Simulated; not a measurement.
**PH₄− (triplet): inputs that go wrong at a displaced geometry (v2)**

3 inputs are run for PH₄− (triplet) as typed; the log has to tell whether the result can be used and what must change.

Method: the settings change from run to run; program: unnamed code, Gaussian basis.

24 further runs of the same task are left out: 4 for a known fault of the program, 7 that didn't finish, 13 set aside as unsound or not needed.

## (1) The system

The geometry is a PBE0/def2-TZVPD stationary point (not a proven minimum) with its atoms shifted at random (size 0.100 Å).

5 atoms, charge -1, spin multiplicity 3.

Atoms are counted from 1 here; the program's logs count them from 0.

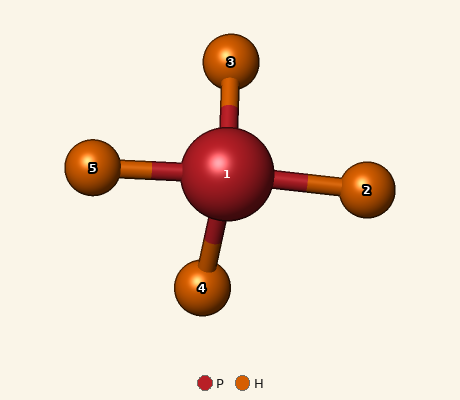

The geometry (phosphorus red, hydrogen orange); atoms are numbered from 1 in the order of the file.

Coordinates:

```xyz
5
H4P
P     0.0522    0.0056    0.0013
H     0.0280    0.0139   -1.4919
H    -0.8995    1.1509    0.0047
H    -0.8164   -1.2431    0.0229
H     0.0847   -0.0929    1.4248
```

## (2) Attempt 1

Input file in.yaml:

```yaml
crystal:
  periodic: [false, false, false]
  atoms:
    - {symbol: P, position_ang: [0.052174, 0.005570, 0.001285]}
    - {symbol: H, position_ang: [0.028003, 0.013944, -1.491861]}
    - {symbol: H, position_ang: [-0.899543, 1.150912, 0.004698]}
    - {symbol: H, position_ang: [-0.816434, -1.243141, 0.022912]}
    - {symbol: H, position_ang: [0.084673, -0.092883, 1.424769]}
basis:
  gaussian: {orbitals: cc-pVDZ, fitting: {mean_field: def2-universal-jkfit}}
total_charge: -1
magnetization: {spin_polarized: false, initial_magnetization: 2}
correlation: {active_space: {window: {electrons: 8, orbitals: 2}}}
```

Command:

```sh
> dft run in.yaml --threads 1 --pin off --events-out ev --progress --plain --max-ram 2393MiB
```

The program printed:

```text
Functional definition: HF
  name "HF"
  cite "Fock, Z. Phys. 61, 126 (1930) doi:10.1007/BF01340294"
  parent pbe
  exchange = exact_x
  correlation = 0
200 factors; integrals over basis functions are off by at most 4.5e-1 eV
mean field evaluation 1: about -9327.3009 eV, gradient 1.4e1 eV
mean field evaluation 2: about -9328.1186 eV, gradient 4.5e0 eV
mean field evaluation 4: about -9328.2489 eV, gradient 4.0e-1 eV
mean field evaluation 8: about -9328.2416 eV, gradient 3.2e-1 eV
mean field evaluation 16: about -9328.3903 eV, gradient 4.5e-3 eV
mean field evaluation 32: about -9328.3434 eV, gradient 1.0e0 eV
mean field -9328.39032839 eV, -342.8120215582 hartree, gradient 2.2e-6 eV, S^2 2.000000; 4 other end points of the search recorded, 0 dependent functions left out
reference -9328.39032839 eV, -342.8120215582 hartree; 11, 9 occupied and 27, 29 virtual orbitals, 200 factors
Error: 8 electrons in 2 orbitals form no window around the highest filled level of the reference
```

Wall time 0.33 s (1 thread of Arm Neoverse V1, shared host).

**Diagnosis.** The run stopped with an error. The active window can't be built from these electrons and orbitals. Fix: choose counts that fit the spin, the electrons and the basis.

## (3) Attempt 2

Input file in.yaml:

```yaml
crystal:
  periodic: [false, false, false]
  atoms:
    - {symbol: P, position_ang: [0.052174, 0.005570, 0.001285]}
    - {symbol: H, position_ang: [0.028003, 0.013944, -1.491861]}
    - {symbol: H, position_ang: [-0.899543, 1.150912, 0.004698]}
    - {symbol: H, position_ang: [-0.816434, -1.243141, 0.022912]}
    - {symbol: H, position_ang: [0.084673, -0.092883, 1.424769]}
basis:
  gaussian: {orbitals: def2-mTZVP}
total_charge: -1
magnetization: {spin_polarized: false, initial_magnetization: 2}
correlation: {method: fic_mrcisd_q, electrons: outside_noble_gas}
output: {forces: true}
```

Same command.

The program printed:

```text
Error: this correlation method needs an active space: name one as the reference
```

Wall time 0.03 s (1 thread of Arm Neoverse V1, shared host).

Diagnosis: The run was refused. This method needs an active space and has none. To mend it, add an active_space block.

## (4) Attempt 3

Input file in.yaml:

```yaml
crystal:
  periodic: [false, false, false]
  atoms:
    - {symbol: P, position_ang: [0.052174, 0.005570, 0.001285]}
    - {symbol: H, position_ang: [0.028003, 0.013944, -1.491861]}
    - {symbol: H, position_ang: [-0.899543, 1.150912, 0.004698]}
    - {symbol: H, position_ang: [-0.816434, -1.243141, 0.022912]}
    - {symbol: H, position_ang: [0.084673, -0.092883, 1.424769]}
basis:
  gaussian: {orbitals: "6-31G*"}
total_charge: -1
magnetization: {spin_polarized: false, initial_magnetization: 2}
correlation: {method: CCSDT(Q), electrons: valence}
```

The command is unchanged.

The program printed:

```text
Error: YAML parse error: error: line 13 column 23: unknown variant `CCSDT(Q)`, expected one of mp2, rpa, ccsd, ccsd_t, bccd, bccd_t, ccsdt, ccsdt_q, ccsdt_q_b, ccsdtq, fci, sc_nevpt2, fic_nevpt4_sd, fic_mrcisd_q, fic_mrcisd_q_relaxed
  --> <input>:13:23
   |
11 | total_charge: -1
12 | magnetization: {spin_polarized: false, initial_magnetization: 2}
13 | correlation: {method: CCSDT(Q), electrons: valence}
   |                       ^ unknown variant `CCSDT(Q)`, expected one of mp2, rpa, ccsd, ccsd_t, bccd, bccd_t, ccsdt, ccsdt_q, ccsdt_q_b, ccsdtq, fci, sc_nevpt2, fic_nevpt4_sd, fic_mrcisd_q, fic_mrcisd_q_relaxed
```

It took 0.03 s on 1 thread of Arm Neoverse V1, shared host.

**Diagnosis.** The run was refused. The method's name isn't one that the program knows. To mend it, name one from the list in the message.

## (5) How the runs ended

| attempt | level | ended | cause | time |
| --- | --- | --- | --- | --- |
| 1 | CASSCF(8,2)/cc-pVDZ | stopped by an error | the active window can't be built from these electrons and orbitals | 0.33 s |
| 2 | 'fic_mrcisd_q'/def2-mTZVP | refused | this method needs an active space and has none | 0.03 s |
| 3 | 'CCSDT(Q)'/6-31G* | refused | the method's name isn't one that the program knows | 0.03 s |

1 stopped by an error, 2 refused.
